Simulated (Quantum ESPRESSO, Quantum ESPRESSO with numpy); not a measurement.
# Carriers in RbBr, part 5 of 5

Wanted: the gap, valleys, effective masses and constant-relaxation-time transport of RbBr.

Quantum ESPRESSO 7.5; DFT LDA, scalar-relativistic, plane waves, PseudoDojo stringent norm-conserving pseudopotentials.

So far, gap on the ground-state mesh (eV): step 2 (a first look on a coarse mesh) 3.67; step 3 (relaxation) 4.11. The relaxed cell has a = 3.966 Å (conventional setting).

**7. Curvature at the band edges**

Central differences along 13 directions give the curvature at each extremum. Two step lengths are used, which the caption names.

bands.in

```
 &control
  verbosity = 'high'
    calculation='bands',
    prefix='x',
    outdir='./tmp',
    pseudo_dir='./pseudo',
 /
 &system
  nbnd = 21
    ibrav=0,
    nat=2,
    ntyp=2,
    ecutwfc=76.0,
    occupations='fixed',
 /
 &electrons
  diago_full_acc = .true.
  diago_thr_init = 1.0d-9
    conv_thr=1.0d-12,
    mixing_beta=0.7,
    electron_maxstep=100,
 /
ATOMIC_SPECIES
 Rb     85.4678  Rb.upf
 Br     79.9040  Br.upf
CELL_PARAMETERS angstrom
     3.966479231    0.000000000    0.000000000
     0.000000000    3.966479231    0.000000000
     0.000000000    0.000000000    3.966479231
ATOMIC_POSITIONS crystal
 Rb     0.000000000   0.000000000   0.000000000
 Br     0.500000000   0.500000000   0.500000000
K_POINTS crystal
 212
   0.000000000  0.000000000  0.000000000 1
   0.005050278  0.000000000  0.000000000 1
   0.000000000  0.005050278  0.000000000 1
   0.000000000  0.000000000  0.005050278 1
   0.003571086  0.003571086  0.000000000 1
   0.003571086 -0.003571086  0.000000000 1
   0.003571086  0.000000000  0.003571086 1
   0.003571086  0.000000000 -0.003571086 1
      [... 204 more points cut here ...]
```

Run with:

```
> OMP_NUM_THREADS=1 mpirun -n 4 pw.x -nk 4 -in bands.in > bands.out
```

The log of the run:

```text
[banner, memory and clock lines left out]
Program PWSCF v.7.5

     Atomic positions and unit cell read from directory:
     ./tmp/x.save/

     Message from routine setup:
     using ibrav=0 with symmetry is DISCOURAGED, use correct ibrav instead

     G-vector sticks info

     bravais-lattice index     =            0
     lattice parameter (alat)  =       7.4956  a.u.
     unit-cell volume          =     421.1261 (a.u.)^3
     number of atoms/cell      =            2
     number of atomic types    =            2
     number of electrons       =        26.00
     number of Kohn-Sham states=           21
     kinetic-energy cutoff     =      76.0000  Ry
     charge density cutoff     =     304.0000  Ry
     Exchange-correlation= SLA  PW   NOGX NOGC
                           (   1   4   0   0   0   0   0)

     celldm(1)=   7.495559  celldm(2)=   0.000000  celldm(3)=   0.000000
     celldm(4)=   0.000000  celldm(5)=   0.000000  celldm(6)=   0.000000

     crystal axes: (cart. coord. in units of alat)
               a(1) = (   1.000000   0.000000   0.000000 )
               a(2) = (   0.000000   1.000000   0.000000 )
               a(3) = (   0.000000   0.000000   1.000000 )

     reciprocal axes: (cart. coord. in units 2 pi/alat)
               b(1) = (  1.000000  0.000000  0.000000 )
               b(2) = (  0.000000  1.000000  0.000000 )
               b(3) = (  0.000000  0.000000  1.000000 )

     PseudoPot. # 1 for Rb read from file:
     ./pseudo/Rb.upf
     Pseudo is Norm-conserving + core correction, Zval =  9.0
     Using radial grid of 2226 points,  6 beta functions with:
                l(1) =   0
                l(2) =   0
                l(3) =   1
                l(4) =   1
                l(5) =   2
                l(6) =   2

     PseudoPot. # 2 for Br read from file:
     ./pseudo/Br.upf
     Pseudo is Norm-conserving + core correction, Zval = 17.0
     Using radial grid of 1084 points,  6 beta functions with:
                l(1) =   0
                l(2) =   0
                l(3) =   1
                l(4) =   1
                l(5) =   2
                l(6) =   2

     atomic species   valence    mass     pseudopotential
     Rb                9.00    85.46780     Rb( 1.00)
     Br               17.00    79.90400     Br( 1.00)

     48 Sym. Ops., with inversion, found

   Cartesian axes

     site n.     atom                  positions (alat units)
         1        Rb     tau(   1) = (   0.0000000   0.0000000   0.0000000  )
         2        Br     tau(   2) = (   0.5000000   0.5000000   0.5000000  )

   Crystallographic axes

     site n.     atom                  positions (cryst. coord.)
         1        Rb     tau(   1) = (  0.0000000  0.0000000  0.0000000  )
         2        Br     tau(   2) = (  0.5000000  0.5000000  0.5000000  )

     number of k points=   212
                       cart. coord. in units 2pi/alat
        k(    1) = (   0.0000000   0.0000000   0.0000000), wk =   0.0094340
        k(    2) = (   0.0050503   0.0000000   0.0000000), wk =   0.0094340
        k(    3) = (   0.0000000   0.0050503   0.0000000), wk =   0.0094340
        k(    4) = (   0.0000000   0.0000000   0.0050503), wk =   0.0094340
        k(    5) = (   0.0035711   0.0035711   0.0000000), wk =   0.0094340
        k(    6) = (   0.0035711  -0.0035711   0.0000000), wk =   0.0094340
        [...]

                       cryst. coord.
        k(    1) = (   0.0000000   0.0000000   0.0000000), wk =   0.0094340
        k(    2) = (   0.0050503   0.0000000   0.0000000), wk =   0.0094340
        k(    3) = (   0.0000000   0.0050503   0.0000000), wk =   0.0094340
        k(    4) = (   0.0000000   0.0000000   0.0050503), wk =   0.0094340
        k(    5) = (   0.0035711   0.0035711   0.0000000), wk =   0.0094340
        k(    6) = (   0.0035711  -0.0035711   0.0000000), wk =   0.0094340
        [...]

     Dense  grid:    37561 G-vectors     FFT dimensions: (  45,  45,  45)

     Dynamical RAM for                 wfc:       1.51 MB

     Dynamical RAM for     wfc (w. buffer):       1.51 MB

     Dynamical RAM for           str. fact:       1.15 MB

     Dynamical RAM for           local pot:       0.00 MB

     Dynamical RAM for          nlocal pot:       2.59 MB

     Dynamical RAM for                qrad:       2.80 MB

     Dynamical RAM for          rho,v,vnew:       3.81 MB

     Dynamical RAM for           G-vectors:       2.44 MB

     Dynamical RAM for          h,s,v(r/c):       0.08 MB

     Dynamical RAM for          <psi|beta>:       0.01 MB

     Dynamical RAM for                 psi:       3.02 MB

     Dynamical RAM for                hpsi:       3.02 MB

     Dynamical RAM for      wfcinit/wfcrot:       3.03 MB

     The potential is recalculated from file :
     ./tmp/x.save/charge-density

     Starting wfcs are   14 randomized atomic wfcs +    7 random wfcs

     Band Structure Calculation
     Davidson diagonalization with overlap

     Computing kpt #:     1  of    53 on this pool

     Computing kpt #:     2  of    53 on this pool

     Computing kpt #:     3  of    53 on this pool

     Computing kpt #:     4  of    53 on this pool

     Computing kpt #:     5  of    53 on this pool

     Computing kpt #:     6  of    53 on this pool

     Computing kpt #:     7  of    53 on this pool

     Computing kpt #:     8  of    53 on this pool

     Computing kpt #:     9  of    53 on this pool

     Computing kpt #:    10  of    53 on this pool

     Computing kpt #:    11  of    53 on this pool

     Computing kpt #:    12  of    53 on this pool

     Computing kpt #:    13  of    53 on this pool

     Computing kpt #:    14  of    53 on this pool

     Computing kpt #:    15  of    53 on this pool

     Computing kpt #:    16  of    53 on this pool

[...]
Computing kpt #:    46  of    53 on this pool

     Computing kpt #:    47  of    53 on this pool

     Computing kpt #:    48  of    53 on this pool

     Computing kpt #:    49  of    53 on this pool

     Computing kpt #:    50  of    53 on this pool

     Computing kpt #:    51  of    53 on this pool

     Computing kpt #:    52  of    53 on this pool

     Computing kpt #:    53  of    53 on this pool

     ethr =  1.00E-09,  avg # of iterations = 27.6

     End of band structure calculation

          k = 0.0000 0.0000 0.0000 (  4729 PWs)   bands (ev):

   -54.1064 -54.1064 -54.1064 -54.1047 -54.1047 -20.2247  -8.2388  -4.1776
    -4.1776  -4.1776   4.5149   4.5149   4.5149   8.7831   9.8209   9.8209
    14.8138  14.8138  14.8138  17.7108  17.7108

          k = 0.0051 0.0000 0.0000 (  4729 PWs)   bands (ev):

   -54.1064 -54.1064 -54.1064 -54.1047 -54.1047 -20.2247  -8.2388  -4.1777
    -4.1776  -4.1776   4.5141   4.5148   4.5148   8.7840   9.8211   9.8216
    14.8136  14.8136  14.8139  17.7085  17.7112

          k = 0.0000 0.0051 0.0000 (  4729 PWs)   bands (ev):

   -54.1064 -54.1064 -54.1064 -54.1047 -54.1047 -20.2247  -8.2388  -4.1777
    -4.1776  -4.1776   4.5141   4.5148   4.5148   8.7840   9.8211   9.8216
    14.8136  14.8136  14.8139  17.7085  17.7112

          k = 0.0000 0.0000 0.0051 (  4729 PWs)   bands (ev):

   -54.1064 -54.1064 -54.1064 -54.1047 -54.1047 -20.2247  -8.2388  -4.1777
    -4.1776  -4.1776   4.5141   4.5148   4.5148   8.7840   9.8211   9.8216
    14.8136  14.8136  14.8139  17.7085  17.7112

     [... levels at further points cut ...]
          k = 0.0109-0.0109-0.0109 (  4719 PWs)   bands (ev):

   -54.1064 -54.1064 -54.1064 -54.1047 -54.1047 -20.2246  -8.2389  -4.1781
    -4.1781  -4.1768   4.5075   4.5127   4.5127   8.7952   9.8275   9.8275
    14.8083  14.8083  14.8216  17.6977  17.6977

     XML data file, pseudopotentials, collected wavefunctions
```

It took 44 s on 4 MPI ranks of Arm Neoverse V1, shared host; peak memory 0.08 GiB; 3 min of CPU time.

This step gave:

```yaml
gap: 4.113 eV
least_direct_gap_at_the_extrema: 4.268 eV
```

Principal masses from central differences at 0.008 and 0.03 1/Å; none where several bands meet, where no mass tensor could be fitted or where the gap at the point is too small for a parabola; 0.04 and 0.08 1/Å away from Γ, extrapolated to zero step, since the plane-wave count jumps with k. Band extrema:

```csv
band,point,k1,k2,k3,valleys in the zone,degeneracy,E - E_VBM (eV),direct gap there (eV),m1 (m_e),m2 (m_e),m3 (m_e),DOS mass of one valley (m_e),conductivity mass (m_e),non-parabolicity (1/eV)
conduction,Γ,0,0,0,1,1,4.113,4.268,0.283,0.283,0.283,0.283,0.283,-
conduction,M,0,0.5,0.5,3,1,5.027,5.027,0.411,0.5,0.5,0.468,0.466,-
valence,M,0,0.5,0.5,3,1,0,5.027,0.404,2.89,2.89,1.5,0.946,-
valence,Γ,0,0,0,1,3,-0.1551,4.268,-,-,-,-,-,-
```

Cartesian directions of the cell. Directional masses, by row:

```csv
band,point,branch from the edge,offset from the edge (eV),m along 100 (m_e),m along 010 (m_e),m along 001 (m_e),m along 110 (m_e),m along 101 (m_e),m along 011 (m_e),m along 111 (m_e)
conduction,Γ,1,0,0.283,0.283,0.283,0.283,0.283,0.283,0.283
conduction,M,1,0,0.411,0.499,0.499,0.451,0.451,0.5,0.466
valence,M,1,0,0.404,2.89,2.89,0.708,0.708,2.89,0.946
valence,Γ,1,0,6.84,6.84,6.84,6.85,6.85,6.85,1.58
valence,Γ,2,0,6.84,6.84,6.84,1.14,1.14,1.14,1.58
valence,Γ,3,0,0.318,0.318,0.318,0.415,0.415,0.415,0.461
```

The band alignment (eV, zero at the valence-band maximum):

```csv
,energy (eV)
conduction Γ,4.11
conduction M,5.03
valence M,0.00
valence Γ,-0.15
valence Γ,-0.15
valence Γ,-0.15
```

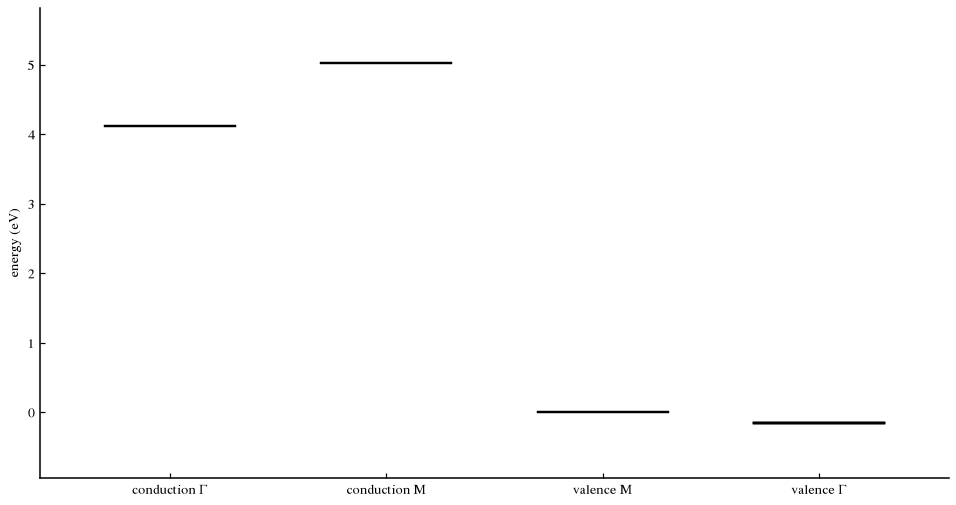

Band alignment.

The refined gap is 4.113 eV, within a few meV of the value on the ground-state mesh.

**8. Boltzmann transport at constant relaxation time**

Boltzmann transport with one relaxation time: doping only moves the chemical potential, and τ drops out of the Seebeck and Hall coefficients.

This step: DFT LDA, scalar-relativistic, plane waves, PseudoDojo stringent norm-conserving pseudopotentials (Quantum ESPRESSO with numpy post-processing).

Numbers from this step:

```
hole density-of-states mass at 300 K     : 3.46 m_e, all valleys
electron density-of-states mass at 300 K : 0.292 m_e, all valleys; rough where light
gap used                                 : 4.113 eV
```

Rigid bands, constant relaxation time; rows that the mesh does not resolve are left out; x, y and z agree. Transport, by row, the first 40 of 47 rows:

```csv
T (K),"doping (cm^-3, + holes)",mu - E_VBM (eV),S x (uV/K),sigma/tau x (1/(Ω m s)),kappa_e/tau x (W/(m K s)),S² sigma/tau x (W/(m K² s)),"R_H, B along z (cm³/C)",Lorenz number (1e-8 V²/K²),conductivity mass (m_e),minority/majority carriers,mean S with tau ~ 1/DOS (uV/K)
300,-1.00e21,5.067,-19.1,6.13e19,4.66e14,2.24e10,-0.00622,2.53,0.46,1.20e-86,30.6
300,-3.00e20,4.615,-20.8,2.27e19,1.65e14,9.88e9,-0.0208,2.43,0.372,1.60e-78,-7.6
300,-1.00e20,4.369,-40.8,8.66e18,6.13e13,1.44e10,-0.0625,2.36,0.325,6.50e-74,-20.3
300,-3.00e19,4.227,-86.2,2.76e18,1.82e13,2.05e10,-0.209,2.2,0.306,5.20e-71,-59.8
300,-1.00e19,4.159,-152,9.44e17,5.69e12,2.18e10,-0.625,2.01,0.298,2.20e-69,-116.4
300,-3.00e18,4.113,-243.5,2.86e17,1.63e12,1.70e10,-2.08,1.89,0.295,4.40e-68,-202.2
300,-1.00e18,4.08,-334.4,9.58e16,5.33e11,1.07e10,-6.23,1.85,0.294,4.70e-67,-290.9
300,-1.00e17,4.018,-531.1,9.60e15,5.28e10,2.71e9,-62.2,1.83,0.294,5.10e-65,-486.4
300,1.00e17,0.191,856.7,2.59e15,1.58e10,1.90e9,31.8,2.04,1.09,5.10e-65,791.4
300,1.00e18,0.1314,658.4,2.59e16,1.58e11,1.12e10,3.18,2.04,1.09,5.10e-67,593
300,3.00e18,0.1029,563.8,7.76e16,4.75e11,2.47e10,1.06,2.04,1.09,5.60e-68,498.5
300,1.00e19,0.0714,460.6,2.58e17,1.58e12,5.48e10,0.318,2.04,1.09,5.00e-69,395.3
300,3.00e19,0.042,367.3,7.73e17,4.77e12,1.04e11,0.106,2.06,1.09,5.30e-70,302.2
300,1.00e20,0.0074,268.2,2.55e18,1.61e13,1.83e11,0.0315,2.1,1.11,4.20e-71,203.5
300,3.00e20,-0.0303,186.1,7.43e18,4.92e13,2.57e11,0.0103,2.21,1.14,3.30e-72,121.3
300,1.00e21,-0.0872,118.9,2.27e19,1.67e14,3.21e11,0.00288,2.45,1.24,1.10e-73,46.9
600,-1.00e21,5.048,-38.8,6.11e19,9.91e14,9.22e10,-0.00623,2.7,0.461,2.50e-43,33.3
600,-3.00e20,4.609,-41.8,2.26e19,3.21e14,3.95e10,-0.0208,2.37,0.375,4.00e-39,-16
600,-1.00e20,4.36,-79.6,8.53e18,1.13e14,5.40e10,-0.0626,2.2,0.331,1.50e-36,-43.2
600,-3.00e19,4.208,-149.7,2.70e18,3.25e13,6.06e10,-0.209,2,0.313,9.40e-35,-109.4
600,-1.00e19,4.122,-231.7,9.18e17,1.05e13,4.93e10,-0.626,1.9,0.307,1.50e-33,-187.8
600,-3.00e18,4.049,-330.6,2.77e17,3.08e12,3.03e10,-2.09,1.85,0.305,2.00e-32,-284.7
600,-1.00e18,3.989,-423.8,9.26e16,1.02e12,1.66e10,-6.25,1.84,0.304,2.00e-31,-377.3
600,-1.00e17,3.868,-621.6,9.27e15,1.02e11,3.58e9,-62.5,1.83,0.304,2.00e-29,-574.7
600,1.00e17,0.4518,987.8,2.10e15,2.61e10,2.05e9,28.6,2.08,1.34,2.00e-29,891.9
600,1.00e18,0.3327,789.4,2.10e16,2.61e11,1.31e10,2.86,2.08,1.34,2.00e-31,693.5
600,3.00e18,0.2759,694.8,6.29e16,7.83e11,3.03e10,0.953,2.08,1.34,2.20e-32,598.9
600,1.00e19,0.2135,591.3,2.09e17,2.61e12,7.32e10,0.286,2.08,1.35,2.00e-33,495.3
600,3.00e19,0.1563,497.2,6.27e17,7.81e12,1.55e11,0.0951,2.08,1.35,2.20e-34,401.2
600,1.00e20,0.0926,395.3,2.08e18,2.59e13,3.24e11,0.0283,2.08,1.36,1.90e-35,299.1
600,3.00e20,0.0318,305.9,6.12e18,7.61e13,5.72e11,0.00927,2.07,1.38,2.00e-36,209.1
600,1.00e21,-0.0425,217.5,1.93e19,2.36e14,9.12e11,0.00261,2.04,1.46,1.40e-37,120.3
900,-3.00e20,4.599,-63.5,2.23e19,4.71e14,8.99e10,-0.0209,2.35,0.379,8.80e-26,-24.9
900,-1.00e20,4.344,-113.6,8.34e18,1.57e14,1.08e11,-0.0627,2.1,0.338,7.10e-24,-67.5
900,-3.00e19,4.175,-195.2,2.63e18,4.56e13,1.00e11,-0.209,1.93,0.322,2.10e-22,-146.7
900,-1.00e19,4.066,-282.4,8.90e17,1.49e13,7.10e10,-0.627,1.86,0.317,2.60e-21,-232.4
900,-3.00e18,3.964,-383.4,2.68e17,4.43e12,3.95e10,-2.09,1.83,0.315,3.20e-20,-332.7
900,-1.00e18,3.877,-477.3,8.96e16,1.47e12,2.04e10,-6.27,1.83,0.314,2.90e-19,-426.3
900,-1.00e17,3.697,-675.4,8.97e15,1.47e11,4.09e9,-62.7,1.82,0.314,3.00e-17,-624.2
900,1.00e17,0.7459,1057,1.74e15,2.53e10,1.94e9,24.9,1.62,1.62,3.00e-17,968.2
```

Mean of the diagonal. The Seebeck coefficient by p-type doping:

```csv
p-type doping (cm^-3),300 K (μV/K),600 K (μV/K),900 K (μV/K)
1.0e17,857,988,1057
1.0e18,658,789,858
3.0e18,564,695,764
1.0e19,461,591,660
3.0e19,367,497,565
1.0e20,268,395,462
3.0e20,186,306,370
1.0e21,119,218,272
```

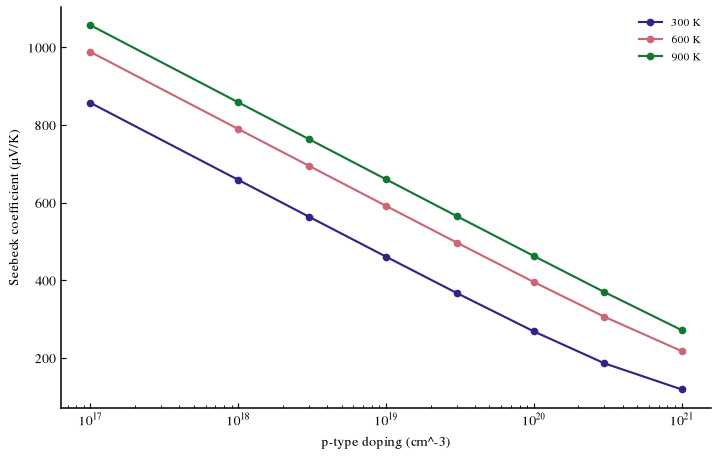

Seebeck coefficient, plotted against p-type doping.

The density of states has structure finer than the step of the table below, so its rows give means over 0.25 eV, whole bins alone (the curve runs from -1.5 to 5.58 eV). Peaks (eV: height): -1.380: 5.79, -0.300: 6.77.

The density of states by energy, zero at the valence-band maximum; means over each step:

```csv
energy (eV),density of states (states/eV/cell)
-1.25,3.83
-1.00,2.87
-0.75,2.74
-0.50,3.24
-0.25,4.88
0.00,0.390
0.25,0
0.50,0
0.75,0
1.00,0
1.25,0
1.50,0
1.75,0
2.00,0
2.25,0
2.50,0
2.75,0
3.00,0
3.25,0
3.50,0
3.75,0
4.00,5.5e-4
4.25,0.0249
4.50,0.0511
4.75,0.0786
5.00,0.144
5.25,0.474
```

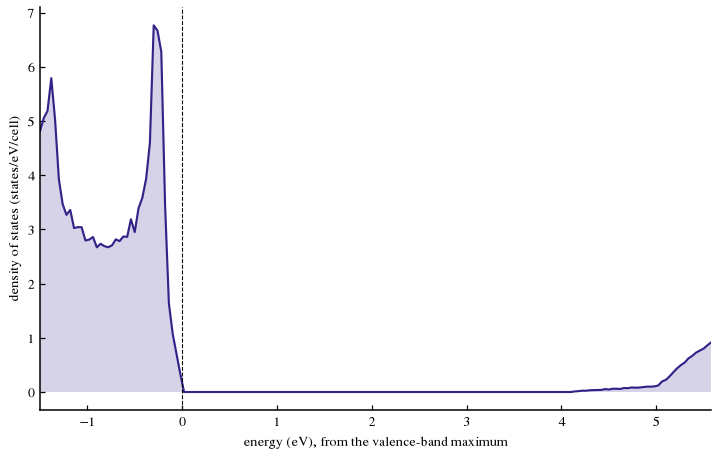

Density of states against energy.

Settings: bands on 16×16×16 points, 1115 star functions (5 a point), sums on 96×96×96; no shift of the gap.

The thermal density-of-states mass of electrons, 0.29 mₑ, agrees with 0.28 mₑ from the curvature and the valley count.

**9. What came out**

```yaml
gap: 4.113 eV, indirect
valence_band_maximum: M
conduction_band_minimum: Γ
electron_masses_m: 0.283, 0.283, 0.283
hole_masses_m: 0.404, 2.89, 2.89
hole_valleys: 3
seebeck_coefficient_at_300_k_n_type_1e19_cm_minus3_x_y_z: -152, -152, -152 µV/K
seebeck_coefficient_at_300_k_p_type_1e19_cm_minus3_x_y_z: 461, 461, 461 µV/K
```

RbBr has an indirect gap of 4.11 eV at this level, from M to Γ, with conductivity masses of 0.28 mₑ (from the curvature) for electrons and 0.95 mₑ for holes. The conduction valley is nearly isotropic. At 1e20 cm⁻³ and 300 K the power factor over τ is larger for holes, by a factor of 13; equal relaxation times are assumed, which favours heavy bands. Between 1e17 and 1e18 cm⁻³ the Seebeck coefficient of holes falls by 198 µV/K, the (k/e) ln 10 = 198 µV/K a decade of a non-degenerate gas. Holes in wide-gap halides tend to trap themselves and hop, and such crystals are hard to dope, so the p-type rows are formal. Semilocal functionals usually give gaps that are too small, and light masses that are too light along with them. Spin–orbit coupling is left out, which can shift and split bands of the heavier elements.

[Launcher and loader lines and one remark on files are left out of these logs.]

[Logs are printed without paths, hosts, clocks, repeated set-up lines and the standing remarks that a program may print on its own settings, such as how far it seeks lower states.]

[Hosts, paths, dates, database ids (printed as entryN), source tags and the programs' standing remarks are cut or masked in the printed files.]
